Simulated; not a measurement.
# AlN (F-43m): F_N, q = −1, part 2 of 2

Wanted: the geometry of F_N at charge −1 in AlN (F-43m), and the states that it brings. We take a cell of 54 host atoms with 1 N taken out and 1 F put in.

Plane-wave PAW DFT, r2SCAN; relaxation and single points of a defect supercell at fixed charge in a uniform background.

So far: The structure; Relaxing the atoms, r2SCAN.

## (2) Relaxing the atoms, r2SCAN (continued)

Level of this step: plane-wave PAW DFT, r2SCAN; relaxation of all atoms of a defect supercell at fixed charge in a uniform background.

The steps of the relaxation:

```csv
step,energy less that of the first step (eV),largest force component (eV/Å)
1,0.0000,2.6395
2,-1.4068,1.4275
3,-2.5102,1.6265
4,-2.9222,1.3388
5,-3.1003,0.5329
6,-3.2005,0.4470
7,-3.2837,0.6196
8,-3.3936,0.4535
9,-3.4712,0.3759
10,-3.5653,0.4047
11,-3.6120,0.3921
12,-3.6524,0.3921
13,-3.7165,0.3388
14,-3.7706,0.3442
15,-3.8253,0.3944
16,-3.8626,0.3510
17,-3.8844,0.1785
18,-3.8934,0.0977
19,-3.8976,0.0462
20,-3.8983,0.0416
21,-3.8984,0.0142
```

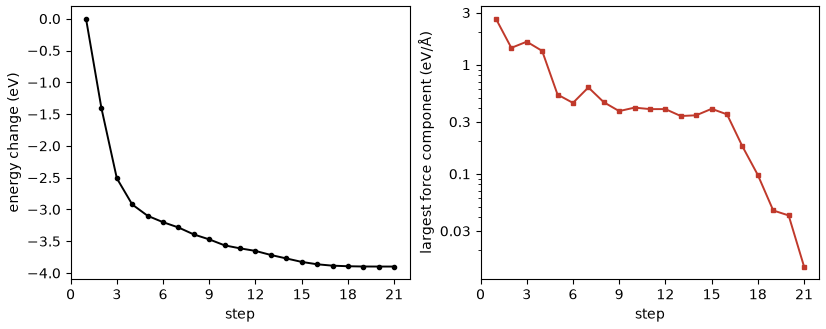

Energy and largest force along the relaxation.

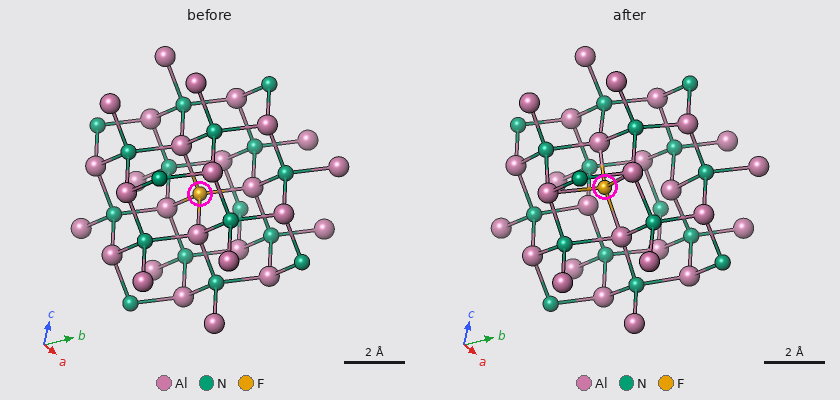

Before and after: the atoms that start within 5 Å of the centre. F28, which moves most, is ringed if it is among them.

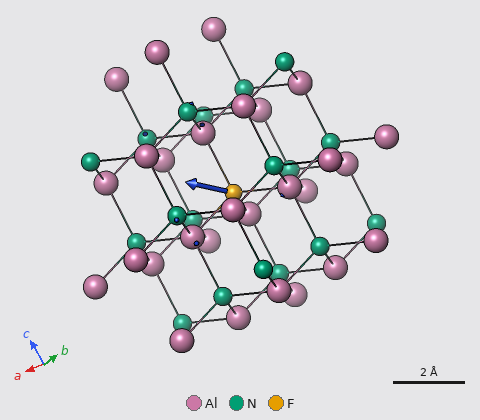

Displacements in the relaxation from the typed sites near the centre, scaled, the mean shift taken out; the longest in the cell stands for 1.72 Å.

The atoms that moved most (Å, from the sites as typed, ahead of the random displacement, the mean shift of all atoms taken out):

```
atom      dx      dy      dz  length
 F28   0.020   1.722   0.021   1.722
Al45  -0.009  -0.030   0.148   0.151
 N46  -0.008   0.030   0.135   0.139
 N30   0.123  -0.027  -0.040   0.132
Al29   0.040   0.002  -0.120   0.126
Al33  -0.110   0.051   0.019   0.123
 N40  -0.102  -0.040   0.045   0.119
 N24   0.010   0.007  -0.113   0.114
```

The largest force component ends at 0.0142 eV/Å, within the tolerance of 0.02 eV/Å. The energy fell by 3.90 eV, counted from the randomly displaced start.

Neighbours of F28 at the end:

| atom | distance (Å) |
| --- | --- |
| Al29 | 1.776 |
| Al45 | 1.783 |
| Al47 | 2.085 |
| Al41 | 2.133 |
| N30 | 2.330 |
| N40 | 2.346 |
| N46 | 2.351 |
| N24 | 2.367 |

## (3) Single point on the relaxed structure

The relaxed structure is kept and the sampling changed to a 2×2×2 shifted mesh. This run also reports how far each state near the gap is spread, and the spin density at the nuclei.

The sampling is now a 2×2×2 shifted mesh.

Input file qm1_M1.point/input.yaml:

```yaml
crystal:
  checkpoint: "../qm1_M1.relax.run"
  host: checkpoint
total_charge: -1
basis:
  ecutwfc: 500
  xc_grid: 2
hamiltonian:
  xc: r2scan
kpoints:
  mp_grid: { grid: [2, 2, 2], shift: [0.5, 0.5, 0.5] }
magnetization:
  spin_polarized: true
  initial_magnetization: 1
  spin_locking: { lock_magnetization: hard }
scf:
  occupations: { method: fermi_dirac, width: 0.01 }
  max_iter: 80
output:
  forces: true
  eigenvalues: true
  charged_corrections:
    epsilon: 4.64
    static_epsilon: 8.52
    defect_position: [0.416667, 0.416667, 0.416667]
  eigenstates: { localisation: true }
  populations: true
  efg: {}
checkpoint:
  read: "../qm1_M1.relax.run"
  write: "../qm1_M1.point.run"
  compress: false
  write_wavefunctions: false
  write_every: 100000
```

Run with:

```sh
> dft run input.yaml --threads 4 --pin off --max-ram 7536MiB --backend cpu --events-out ev --progress --plain --runs-dir out
```

Numbers of over 12 decimals in the logs are rounded to 6 here.

What it wrote:

```text
[...]
crystal.checkpoint: the structure is that of <dir>, a `relax` run, at its step 21: its result, under r2scan at a charge of -1 e; 54 atoms read, 0 with a starting moment; crystal.structure_sha256 for this input is
[...]
Crystal: 54 atoms, lattice volume = 563.217 Å³
Basis set: ecut = 500 eV, 14331 PW (Γ), exchange–correlation on 144×144×144 points (8 copies of the dense FFT grid, shifted against one another)
Bands: 164, of which v1, the nominal top of the filled ones, is band 110 counted from 1 (109 counted from 0)
Symmetry: 1 space group operations
[...]
k-points: 4 of 8 (time reversal used)
[...]
Stability of the state it starts from, as read at its close in the collinear treatment: not read, because the mixer in use, unlike msr1, does not test its closes by its own steps (another_mixer); its run was given moments
Starting moments: Σ|m| = 1 μB on 54 of 54 sites; this step starts from the density that it was given
[...]
SCF iter  11: F=-25476.551422 eV  HF=-25476.551422 eV  |F-HF|=1.68e-9  |Δ(HF+E_count)|=   2.08e-8  Δρ=8.42e-7 (↑8.42e-7 ↓8.28e-7)  dr2=1.19e-8  dr2_τ=1.14e-10  dr2_m=2.69e-10  M=1.000 μB ∫|m|=1.238 μB  ethr=2.63e-11  ⟨swp⟩=3.8  Hψ=3122  notcnv=0
SCF 1 converged in 11 iterations: F = -25476.551422 eV  dr2 = 1.19e-8
[...]
this state was not tested for a lower state beside it, because the mixer in use, unlike msr1, does not test its closes by its own steps (another_mixer; see scf.mixing.algorithm and scf.lower_state_search)
SCF converged after 11 iterations
Magnetization: 1.0000 μB (110.0000 up, 109.0000 down)
Absolute magnetization: 1.2460 μB (∫|ρ↑−ρ↓|, with the PAW one-centre terms)
[...]
Per-site moments (μB) at R_I (Å): [(0.000219883, 0.778546), (0.000301249, 0.773753), (-0.000117783, 0.765530), [... 51 left out ...]
Free energy (F): -25476.551422 eV
[...]
Internal energy: -25476.551422 eV  (E = F + TS)
E sigma→0 (E₀):  -25476.551422 eV
Fermi energy:    10.644990 (↑ 10.644991, ↓ 9.627385) eV
[...]
--- Forces (eV/Å), atoms counted from 1 ---
  atom   1  Al     0.04423683     0.04091601     0.04421797
  atom   2  N     -0.02999023    -0.00621044    -0.03744485
  [... 7 atoms left out ...]
  atom  10  N     -0.07229270    -0.05258004    -0.02890220
  [... 5 atoms left out ...]
  atom  16  N     -0.01355266    -0.06695319     0.07040478
  [... 5 atoms left out ...]
  atom  22  N     -0.00164584    -0.04878016     0.00914220
  [... 3 atoms left out ...]
  atom  26  N     -0.03681105    -0.03352349    -0.06196477
  atom  27  Al     0.18128889     0.04321939     0.13486907
  atom  28  F     -0.05831507    -0.05430662    -0.02536759
  atom  29  Al     0.03900040    -0.10231654    -0.00519005
  [... 3 atoms left out ...]
  atom  33  Al    -0.04496350    -0.08295445    -0.21562637
  atom  34  N     -0.14368537    -0.00657436    -0.03814279
  [... 10 atoms left out ...]
  atom  45  Al    -0.10234044     0.00915247    -0.06323016
  [... 9 atoms left out ...]
  max |Σ_I F_I| component: 3.95e-2 eV/Å
--- PAW observables at the nuclei: V_zz in 10²¹ V/m², potentials from the cell's mean, atoms counted from 1 ---
  [... 18 lines on atoms farther from the defect left out ...]
  atom  10  N  V_zz =    -0.697435   η = 0.0447   by run symmetry: allowed
            electrostatic potential = -516.779827 V   contact ρ = 1409.178831 e/Å³   contact ρ_s (e/Å³): all electrons +0.276728, valence +0.302425
  [... 10 lines on atoms farther from the defect left out ...]
  atom  16  N  V_zz =    +0.527767   η = 0.1673   by run symmetry: allowed
[...]
atom  22  N  V_zz =    +0.582198   η = 0.5016   by run symmetry: allowed
[...]
atom  26  N  V_zz =    +0.373626   η = 0.2969   by run symmetry: allowed
[...]
atom  27  Al V_zz =    +0.816195   η = 0.8774   by run symmetry: allowed
[...]
atom  28  F  V_zz =    -4.920766   η = 0.5272   by run symmetry: allowed
[...]
atom  29  Al V_zz =    +3.326199   η = 0.6033   by run symmetry: allowed
[...]
atom  33  Al V_zz =    +0.965781   η = 0.6198   by run symmetry: allowed
[...]
atom  34  N  V_zz =    +0.585958   η = 0.6056   by run symmetry: allowed
[...]
atom  45  Al V_zz =    +2.890432   η = 0.7574   by run symmetry: allowed
[...]
--- Charged-cell corrections in eV (Makov–Payne, q = -1.000 e, ε = 4.640 of the electrons, 8.520 with the ions) ---
[...]
E_corr1          = +0.542689  (monopole, q²α_M/2εL)
  F Makov-Payne    = n/a  (the rows are of the electrons' constant alone; dft place-levels tells what screens the charge)
[...]
--- Band table (eV; the first three rows and the last of 8) ---
[...]
[... further k-points left out ...]
--- Löwdin populations: 54 sites ---
  site symbol       q [e]    m [muB]
     0     Al      1.8762     0.0012
     1      N      6.0747     0.0007
  [... 7 atoms left out ...]
     9      N      6.0764     0.0308
  [... 5 atoms left out ...]
    15      N      6.0506    -0.0041
  [... 5 atoms left out ...]
    21      N      6.0568     0.0240
  [... 3 atoms left out ...]
    25      N      6.0555    -0.0083
    26     Al      2.2388     0.1049
    27      F      7.4472     0.0078
    28     Al      1.9984     0.1607
  [... 3 atoms left out ...]
    32     Al      2.2539     0.1109
    33      N      6.0581     0.0315
  [... 10 atoms left out ...]
    44     Al      2.0302     0.1818
  [... 9 atoms left out ...]
  spilling = 0.008694 (of n_electrons = 219.000000)
```

Run time: 1.9 min. Hardware: 4 threads of Arm Neoverse V1, shared host; peak memory 3 GiB.

Under r2SCAN at a 2×2×2 shifted mesh the largest force component on this structure is 0.22 eV/Å, so it isn't at rest in these settings.

From eigenstates.tsv, first k-point; energies on the run's zero. The participation number counts the atoms that a state is spread over, of 54; bands count from 0.

| spin | band | energy (eV) | occupation | participation | largest share on | share |
| --- | --- | --- | --- | --- | --- | --- |
| down | 103 | 6.402 | 1.00 | 26.3 | N24 | 0.08 |
| down | 104 | 6.457 | 1.00 | 26.5 | N40 | 0.08 |
| down | 105 | 6.497 | 1.00 | 27.1 | N40 | 0.08 |
| down | 106 | 6.653 | 1.00 | 25.9 | N40 | 0.07 |
| down | 107 | 6.698 | 1.00 | 27.0 | N30 | 0.07 |
| down | 108 | 7.927 | 1.00 | 9.4 | Al33 | 0.20 |
| down | 109 | 11.476 | 0.00 | 22.2 | Al33 | 0.13 |
| down | 110 | 11.736 | 0.00 | 22.1 | Al45 | 0.11 |
| down | 111 | 11.878 | 0.00 | 42.4 | Al27 | 0.07 |
| down | 112 | 11.926 | 0.00 | 47.5 | Al27 | 0.03 |
| down | 113 | 11.994 | 0.00 | 42.5 | Al45 | 0.06 |
| up | 104 | 6.441 | 1.00 | 25.7 | N40 | 0.09 |
| up | 105 | 6.484 | 1.00 | 27.2 | N40 | 0.08 |
| up | 106 | 6.640 | 1.00 | 25.8 | N40 | 0.07 |
| up | 107 | 6.688 | 1.00 | 26.5 | N30 | 0.08 |
| up | 108 | 7.611 | 1.00 | 11.2 | Al33 | 0.18 |
| up | 109 | 10.303 | 1.00 | 13.7 | Al45 | 0.13 |
| up | 110 | 11.533 | 0.00 | 26.3 | Al27 | 0.11 |
| up | 111 | 11.684 | 0.00 | 25.0 | Al29 | 0.11 |
| up | 112 | 11.898 | 0.00 | 43.7 | Al27 | 0.05 |
| up | 113 | 11.938 | 0.00 | 47.1 | Al11 | 0.03 |
| up | 114 | 12.346 | 0.00 | 43.3 | Al33 | 0.06 |

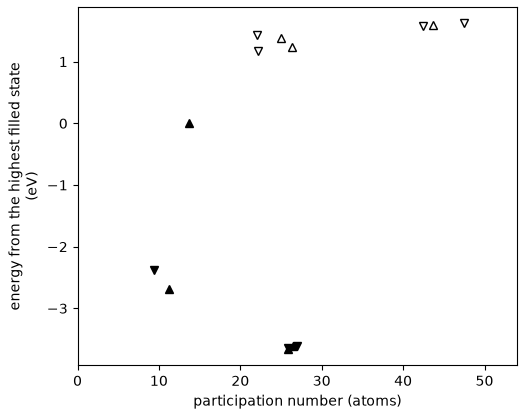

States next to the filling edge at the first k-point: energy against spread. Filled marks are occupied, open marks empty; triangles up and down are the spins.

Under r2SCAN at the first k-point of a 2×2×2 shifted mesh, the highest filled state is spin up, spread over 14 of 54 atoms, and the lowest empty one, 1.17 eV above it, is spin down, spread over 22 of 54 atoms.

Valence electrons by atom (Löwdin), nearest atoms first, with the excess over far atoms of the same element, which can also hold differences between inequivalent host sites (the log counts sites from 0):

| atom | distance from the centre (Å) | electrons | excess |
| --- | --- | --- | --- |
| F28 | 1.72 | 7.447 | - |
| Al33 | 1.81 | 2.254 | 0.370 |
| Al27 | 1.83 | 2.239 | 0.355 |
| Al45 | 1.97 | 2.030 | 0.146 |
| Al29 | 1.99 | 1.998 | 0.115 |
| N16 | 3.05 | 6.051 | -0.020 |
| N26 | 3.06 | 6.055 | -0.015 |
| N22 | 3.09 | 6.057 | -0.014 |

The atoms' spheres hold 0.28 of the 1 μB, none over 0.04 μB.

Isotropic hyperfine couplings from the contact spin densities (Fermi contact term with core polarisation, no dipolar part), the largest:

```
atom  isotope  distance from the centre (Å)  contact spin density (e/Å³)  A (MHz)
Al45     27Al                          1.97                        0.957    165.3
Al29     27Al                          1.99                        0.797    137.7
Al27     27Al                          1.83                        0.580    100.1
Al33     27Al                          1.81                        0.372     64.2
 F28      19F                          1.72                       0.0449     28.0
 Al7     27Al                          4.75                        0.123     21.2
 N44      14N                          3.16                        0.428     20.5
 N12      14N                          3.13                        0.368     17.6
Al21     27Al                          4.76                       0.0967     16.7
 N34      14N                          3.10                        0.337     16.1
```

From the caveats of place-levels on the r2SCAN run of this state at a 2×2×2 shifted mesh, each cut to its opening words:

- charge −1 (1 μB): its alignment with the host at atomic sites is doubtful: the mean over the far sites moves by +0.0979 eV from their farther parts to their nearer, more than [...]
- charge −1 (1 μB): flagged: stability check not made

## (4) Summary of results

```
charge                                                                 : −1
total moment                                                           : 1.00 μB, locked in the input
energy gained in the first finished relaxation of this state as set up : 3.90 eV, from the randomly displaced start
largest displacement from the ideal sites                              : 1.72 Å
neighbours of F28                                                      : Al 1.78, Al 1.78, Al 2.08, Al 2.13, N 2.33, N 2.35, N 2.35, N 2.37 Å
move of F28 off its site                                               : 1.72 Å
highest filled state at the first k-point                              : spin up, spread over 14 of 54 atoms
lowest empty state at the first k-point                                : 1.17 eV above it, spin down, spread over 22 of 54 atoms
```

In words: At charge −1 the cell relaxes by 3.90 eV from its start (a figure that depends in part on that start) in its first finished relaxation; after the last one (r2SCAN) atoms stand up to 1.72 Å from the ideal sites; at the first k-point the highest filled state is spread over 14 of 54 atoms and the lowest empty one lies 1.17 eV above it. place-levels (r2SCAN) holds charge −1 at 1 μB, and puts (0/−1) at 4.45 eV above the valence top, with a gap of 3.93 eV. The energy fell by 3.898 eV from the randomly displaced start; against the sites as typed, F28 ends farthest off, by 1.72 Å, once the mean shift is taken out. F28 ends 1.72 Å from where it was put, so the defect's name tells the start alone. Against a neutral run at the same places, place-levels reads the difference in charge as narrow (1.24 Å where it is widest against the cell, wide from 1.31 Å); the carrier so read can be that of either run. Limits: r2SCAN makes the gap too small and tends to spread out bound carriers; force components of up to 0.22 eV/Å remain in a run at the final settings.

[Logs are printed without paths, hosts, clocks, repeated set-up lines and the standing remarks that a program may print on its own settings, such as how far it seeks lower states.]

[Hosts, paths, dates, database ids (printed as entryN), source tags and the programs' standing remarks are cut or masked in the printed files.]

[A defect's name tells the site on which it was built; relaxed atoms can leave that site.]

[For some hosts the program warned that the k-mesh of the response run may be too coarse for force constants and the static dielectric constant; such warnings are not shown here.]
